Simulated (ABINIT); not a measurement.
# Band-structure run, with input and output: GaP (part 1 of 3)

- system: GaP (R-3m, 4 atoms in the cell)
- method: Kohn-Sham DFT of a periodic cell, PBEsol, JTH PAW PBE v2.0, no spin polarisation (ABINIT 10.8.3)

The structure derives from a Materials Project entry.

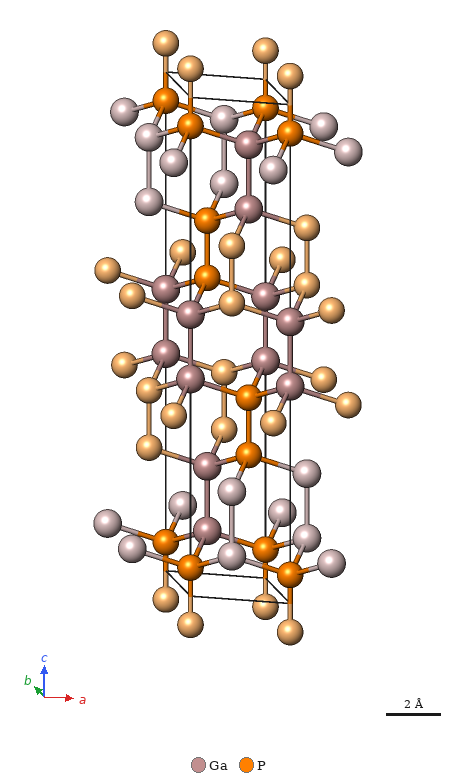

**Figure 1.** The structure (ball-and-stick view of the cell 3 times as large as that of the calculation, set on its symmetry axes, seen slightly off an axis; neighbours outside the cell are drawn fainter). An atom can appear more than once, as a periodic image.

**Input file**
```
ndtset 2

pp_dirpath "./"
pseudos "Ga.GGA_PBE-JTH.xml, P.GGA_PBE-JTH.xml"

acell 6.8109516596 6.8109516596 6.8109516596 Angstrom
rprim
     0.2852780746     0.1647053732     0.9441867189
    -0.2852780746     0.1647053732     0.9441867189
     0.0000000000    -0.3294107463     0.9441867189
ntypat 2
znucl 31 15
natom 4
typat 1 1 2 2
xcart
     0.0000000000     0.0000000000    10.8930463359
     0.0000000000     0.0000000000     8.3993839650
     0.0000000000     0.0000000000    18.1852570184
     0.0000000000     0.0000000000     1.1071732825 Angstrom

ecut 20.0
pawecutdg 40.0
pawxcdev 0

ixc -116133

occopt 3
tsmear 0.00183747

nstep 100

iomode 3
prtwf 0
prteig 0
prtebands 0
enunit 1
prtden1 1

kptopt1 1
ngkpt1 8 8 8
nshiftk1 1
shiftk1 0.0 0.0 0.0
nband1 22
tolvrs1 1.0e-9

iscf2 -2
getden2 1
nband2 28
nbdbuf2 4
tolwfr2 1.0e-11
kptopt2 -2
ndivsm2 8
prteig2 1
prtvol2 -3
kptbounds2
     0.0000000000     0.0000000000     0.0000000000
     0.5000000000     0.0000000000     0.0000000000
     0.5000000000     0.1869532309    -0.1869532309
```

Command:
```bash
abinit run.abi > log 2>&1
```

**What the program printed**
```
.Version 10.8.3 of ABINIT
 DATASET    1 : space group R-3 m (#166); Bravais hR (rhombohedral)
================================================================================
 Values of the parameters that define the memory need for DATASET  1.
     intxc =       0    ionmov =       0      iscf =      17    lmnmax =      18
     lnmax =       6     mgfft =      54  mpssoang =       3    mqgrid =    3001
     natom =       4  nloc_mem =       2    nspden =       1   nspinor =       1
    nsppol =       1      nsym =      12    n1xccc =       1    ntypat =       2
    occopt =       3   xclevel =       2
       mpw =        2448          nfft =      157464          nkpt =          65
 PAW method is used; the additional fine FFT grid is defined by:
   mgfftf=        75    nfftf =    421875
================================================================================
================================================================================

 DATASET    2 : space group R-3 m (#166); Bravais hR (rhombohedral)
================================================================================
 Values of the parameters that define the memory need for DATASET  2.
     intxc =       0    ionmov =       0      iscf =      -2    lmnmax =      18
     lnmax =       6     mgfft =      54  mpssoang =       3    mqgrid =    3001
     natom =       4  nloc_mem =       2    nspden =       1   nspinor =       1
    nsppol =       1      nsym =      12    n1xccc =       1    ntypat =       2
    occopt =       3   xclevel =       2
       mpw =        2436          nfft =      157464          nkpt =          22
 PAW method is used; the additional fine FFT grid is defined by:
   mgfftf=        75    nfftf =    421875
================================================================================
================================================================================

--------------------------------------------------------------------------------
------------- Echo of variables that govern the present computation ------------
--------------------------------------------------------------------------------
 -outvars: echo values of preprocessed input variables --------
            acell      1.2870833293E+01  1.2870833293E+01  1.2870833293E+01 Bohr
              amu      6.97230000E+01  3.09737620E+01
             ecut      2.00000000E+01 Hartree
           enunit           1
           getden1          0
           getden2          1
             iscf1         17
             iscf2         -2
              ixc     -116133
           jdtset        1    2
           kptopt1          1
           kptopt2         -2
         kptrlatt        8    0    0      0    8    0      0    0    8
          kptrlen1     5.87482646E+01
          kptrlen2     3.00000000E+01
            natom           4
            nband1         22
            nband2         28
           nbdbuf1          0
           nbdbuf2          4
           ndtset           2
           ndivsm1          0
           ndivsm2          8
            ngfft          54      54      54
          ngfftdg          75      75      75
             nkpt1         65
             nkpt2         22
            nstep         100
             nsym          12
           ntypat           2
           occopt           3
        pawecutdg      4.00000000E+01 Hartree
         pawxcdev           0
        prtebands           0
           prteig1          0
           prteig2          1
           prtvol1          0
           prtvol2         -3
            prtwf           0
            rprim      2.8527807460E-01  1.6470537320E-01  9.4418671890E-01
                      -2.8527807460E-01  1.6470537320E-01  9.4418671890E-01
                       0.0000000000E+00 -3.2941074630E-01  9.4418671890E-01
           shiftk1     0.00000000E+00  0.00000000E+00  0.00000000E+00
           shiftk2     5.00000000E-01  5.00000000E-01  5.00000000E-01
          spgroup         166
           tolvrs1     1.00000000E-09
           tolvrs2     0.00000000E+00
           tolwfr1     0.00000000E+00
           tolwfr2     1.00000000E-11
           tsmear      1.83747000E-03 Hartree
            typat      1  1  2  2
           useylm           1
           xangst      2.0106553937E-17  4.4017682166E-11  1.0893046336E+01
                       4.8296223111E-17 -4.4017598174E-11  8.3993839650E+00
                      -7.2750704798E-16  3.0146020069E-10  1.8185257018E+01
                      -3.6971909737E-18 -3.0146015312E-10  1.1071732825E+00
            xcart      3.7995880278E-17  8.3181363990E-11  2.0584874252E+01
                       9.1266634595E-17 -8.3181205269E-11  1.5872535320E+01
                      -1.3747890753E-15  5.6967721717E-10  3.4365155294E+01
                      -6.9866783755E-18 -5.6967712727E-10  2.0922542778E+00
             xred      5.6462799997E-01  5.6462799997E-01  5.6462800012E-01
                       4.3537199997E-01  4.3537199997E-01  4.3537200012E-01
                       9.4261099999E-01  9.4261099999E-01  9.4261100014E-01
                       5.7388999950E-02  5.7388999950E-02  5.7389000101E-02
            znucl       31.00000   15.00000

================================================================================

 chkinp: Checking input parameters for consistency, jdtset=   1.

 chkinp: Checking input parameters for consistency, jdtset=   2.

================================================================================
== DATASET  1 ==================================================================

--- !DatasetInfo
iteration_state: {dtset: 1, }
dimensions: {natom: 4, nkpt: 65, mband: 22, nsppol: 1, nspinor: 1, nspden: 1, mpw: 2448, }
cutoff_energies: {ecut:  20.0, pawecutdg:  40.0, }
electrons: {nelect:   3.60000000E+01, charge:   0.00000000E+00, occopt:   3.00000000E+00, tsmear:   1.83747000E-03, }
meta: {optdriver: 0, ionmov: 0, optcell: 0, iscf: 17, paral_kgb: 0, }
...

 Real(R)+Recip(G) space primitive vectors, cartesian coordinates (Bohr,Bohr^-1):
 R(1)=  3.6717665  2.1198954 12.1524699  G(1)=  0.1361742  0.0786202  0.0274293
 R(2)= -3.6717665  2.1198954 12.1524699  G(2)= -0.1361742  0.0786202  0.0274293
 R(3)=  0.0000000 -4.2397908 12.1524699  G(3)=  0.0000000 -0.1572405  0.0274293
 Unit cell volume ucvol=  5.6755153E+02 bohr^3
 Angles (23,13,12)=  3.31509423E+01  3.31509423E+01  3.31509423E+01 degrees

 Coarse grid specifications (used for wave-functions):

 getcut: wavevector=  0.0000  0.0000  0.0000  ngfft=  54  54  54
         ecut(hartree)=     20.000   => boxcut(ratio)=   2.08507

 Fine grid specifications (used for densities):

 getcut: wavevector=  0.0000  0.0000  0.0000  ngfft=  75  75  75
         ecut(hartree)=     40.000   => boxcut(ratio)=   2.01944

--- Pseudopotential description ------------------------------------------------
- pspini: atom type   1  psp file is ./Ga.GGA_PBE-JTH.xml
 Pseudopotential format is: paw10
 basis_size (lnmax)=  6 (lmn_size= 18), orbitals=   0   0   1   1   2   2
 Spheres core radius: rc_sph= 2.10359248
 Shapefunction is BESSEL type: shapef(r,l)=aa(1,l)*jl(q(1,l)*r)+aa(2,l)*jl(q(2,l)*r)
 Radius for shape functions =  1.80829011
 Compensation charge density is not taken into account in XC energy/potential

- pspini: atom type   2  psp file is ./P.GGA_PBE-JTH.xml
 Pseudopotential format is: paw10
 basis_size (lnmax)=  4 (lmn_size=  8), orbitals=   0   0   1   1
 Spheres core radius: rc_sph= 1.60765221
 Shapefunction is SIN type: shapef(r)=[sin(pi*r/rshp)/(pi*r/rshp)]**2
 Radius for shape functions =  1.60765221
 Compensation charge density is not taken into account in XC energy/potential

   1.73248220E+03                                ecore*ucvol(ha*bohr**3)
--------------------------------------------------------------------------------

================================================================================

--- !BeginCycle
iteration_state: {dtset: 1, }
solver: {iscf: 17, nstep: 100, nline: 4, wfoptalg: 10, }
tolerances: {tolvrs: 1.00E-09, }
...

     iter   Etot(hartree)      deltaE(h)  residm     nres2
 ETOT  1  -171.35767606997    -1.714E+02 1.345E-01 1.409E+01
 ETOT  2  -171.47489466807    -1.172E-01 8.986E-03 1.950E+00
 ETOT  3  -171.47375344749     1.141E-03 1.874E-02 8.734E-02
 ETOT  4  -171.47378534946    -3.190E-05 6.572E-04 1.529E-02
 ETOT  5  -171.47380030163    -1.495E-05 4.103E-04 4.020E-03
 ETOT  6  -171.47381671419    -1.641E-05 1.257E-04 2.437E-04
 ETOT  7  -171.47381678697    -7.278E-08 1.501E-04 2.434E-05
 ETOT  8  -171.47381687653    -8.956E-08 1.667E-04 7.620E-07
 ETOT  9  -171.47381687678    -2.537E-10 1.280E-04 8.567E-08
 ETOT 10  -171.47381687715    -3.641E-10 1.553E-04 7.328E-09
 ETOT 11  -171.47381687716    -7.788E-12 9.978E-05 1.791E-09
 ETOT 12  -171.47381687715     1.847E-12 1.070E-04 3.131E-10

 At SCF step   12       nres2   =  3.13E-10 < tolvrs=  1.00E-09 =>converged.

 Cartesian components of stress tensor (hartree/bohr^3)
  sigma(1 1)=  9.68735112E-05  sigma(3 2)= -1.93300584E-13
  sigma(2 2)=  9.68735111E-05  sigma(3 1)=  0.00000000E+00
  sigma(3 3)=  8.35703945E-05  sigma(2 1)=  0.00000000E+00

--- !ResultsGS
iteration_state: {dtset: 1, }
comment   : Summary of ground state results
lattice_vectors:
- [  3.6717665,   2.1198954,  12.1524699, ]
- [ -3.6717665,   2.1198954,  12.1524699, ]
- [  0.0000000,  -4.2397908,  12.1524699, ]
lattice_lengths: [  12.87083,   12.87083,   12.87083, ]
lattice_angles: [ 33.151,  33.151,  33.151, ] # degrees, (23, 13, 12)
lattice_volume:   5.6755153E+02
convergence: {deltae:  1.847E-12, res2:  3.131E-10, residm:  1.070E-04, diffor: null, }
etotal    :  -1.71473817E+02
entropy   :   0.00000000E+00
fermie    :   1.97301121E-01
cartesian_stress_tensor: # hartree/bohr^3
- [  9.68735112E-05,   0.00000000E+00,   0.00000000E+00, ]
- [  0.00000000E+00,   9.68735111E-05,  -1.93300584E-13, ]
- [  0.00000000E+00,  -1.93300584E-13,   8.35703945E-05, ]
pressure_GPa:  -2.7197E+00
xred      :
- [  5.6463E-01,   5.6463E-01,   5.6463E-01, Ga]
- [  4.3537E-01,   4.3537E-01,   4.3537E-01, Ga]
- [  9.4261E-01,   9.4261E-01,   9.4261E-01,  P]
- [  5.7389E-02,   5.7389E-02,   5.7389E-02,  P]
cartesian_forces: # hartree/bohr
- [  3.88017225E-19,   3.57343439E-19,  -1.04169597E-03, ]
- [ -2.39881575E-20,   7.63374303E-20,   1.04169597E-03, ]
- [  2.24576001E-19,   1.18694833E-19,  -2.04338966E-03, ]
- [ -5.88605069E-19,  -5.52375702E-19,   2.04338966E-03, ]
force_length_stats: {min:   1.04169597E-03, max:   2.04338966E-03, mean:   1.54254282E-03, }
...

 Integrated electronic density in atomic spheres:
 ------------------------------------------------
 Atom  Sphere_radius  Integrated_density
    1        2.10359         11.06178415
    2        2.10359         11.06178415
    3        1.60765          1.55108074
    4        1.60765          1.55108074

================================================================================

 ----iterations are completed or convergence reached----

 Mean square residual over all n,k,spin=   13.804E-08; max=  10.703E-05
 reduced coordinates (array xred) for    4 atoms
       0.564627999968      0.564627999968      0.564628000120
       0.435371999967      0.435371999967      0.435372000119
       0.942610999986      0.942610999986      0.942611000138
       0.057388999950      0.057388999950      0.057389000101
 rms dE/dt=  1.9709E-02; max dE/dt=  2.4832E-02; dE/dt below (all hartree)
    1       0.012659178896      0.012659178896      0.012659178896
    2      -0.012659178896     -0.012659178896     -0.012659178896
    3       0.024832231236      0.024832231236      0.024832231236
    4      -0.024832231236     -0.024832231236     -0.024832231236

 cartesian coordinates (angstrom) at end:
    1      0.00000000000000     0.00000000004402    10.89304633590000
    2      0.00000000000000    -0.00000000004402     8.39938396500000
    3     -0.00000000000000     0.00000000030146    18.18525701840000
    4     -0.00000000000000    -0.00000000030146     1.10717328250000

 cartesian forces (hartree/bohr) at end:
    1      0.00000000000000     0.00000000000000    -0.00104169597168
    2     -0.00000000000000     0.00000000000000     0.00104169597168
    3      0.00000000000000     0.00000000000000    -0.00204338965889
    4     -0.00000000000000    -0.00000000000000     0.00204338965889
 frms,max,avg= 9.3635568E-04 2.0433897E-03   0.000E+00  0.000E+00  0.000E+00 h/b

 cartesian forces (eV/Angstrom) at end:
    1      0.00000000000000     0.00000000000000    -0.05356616058210
    2     -0.00000000000000     0.00000000000000     0.05356616058210
    3      0.00000000000000     0.00000000000000    -0.10507532099136
    4     -0.00000000000000    -0.00000000000000     0.10507532099136
 frms,max,avg= 4.8149345E-02 1.0507532E-01   0.000E+00  0.000E+00  0.000E+00 e/A
 length scales= 12.870833293441 12.870833293441 12.870833293441 bohr
              =  6.810951659600  6.810951659600  6.810951659600 angstroms
 Fermi (or HOMO) energy (eV) =   5.36884   Average Vxc (eV)=  -9.35638
 Eigenvalues (   eV  ) for nkpt=  65  k points:
 kpt#   1, nband= 22, wtk=  0.00195, kpt=  0.0000  0.0000  0.0000 (reduced coord)
  -9.74237   -9.61403   -9.61403   -9.60046   -9.60046   -9.54985   -9.54985   -9.42823
  -9.42823   -9.41751   -8.15543   -5.43845   -2.20850    3.19126    3.19126    4.72806
   4.99365    4.99365    6.01847    6.43140    7.69280    8.60981
 prteigrs : prtvol=0 or 1, do not print more k-points.

--- !EnergyTerms
iteration_state     : {dtset: 1, }
comment             : Components of total free energy in Hartree
kinetic             :  1.48374342834320E+01
hartree             :  5.73662991266345E+01
xc                  : -7.66988603443902E+00
Ewald energy        : -9.40773965000421E+01
psp_core            :  3.05255491764686E+00
local_psp           : -1.48420963185190E+02
PAW spherical_terms :  3.43814047750954E+00
internal            : -1.71473816914448E+02
'-kT*entropy'       : -3.10240113648271E-07
total_energy        : -1.71473817224688E+02
total_energy_eV     : -4.66604027157373E+03
...

--- !EnergyTermsDC
iteration_state     : {dtset: 1, }
comment             : '"Double-counting" decomposition of free energy'
band_energy         : -7.27628633548937E+00
Ewald energy        : -9.40773965000421E+01
psp_core            :  3.05255491764686E+00
xc_dc               : -5.61763942498463E+01
PAW spherical_terms : -1.69962943991826E+01
internal            : -1.71473816566914E+02
'-kT*entropy'       : -3.10240113648271E-07
total_energy_dc     : -1.71473816877154E+02
total_energy_dc_eV  : -4.66604026211684E+03
...
```
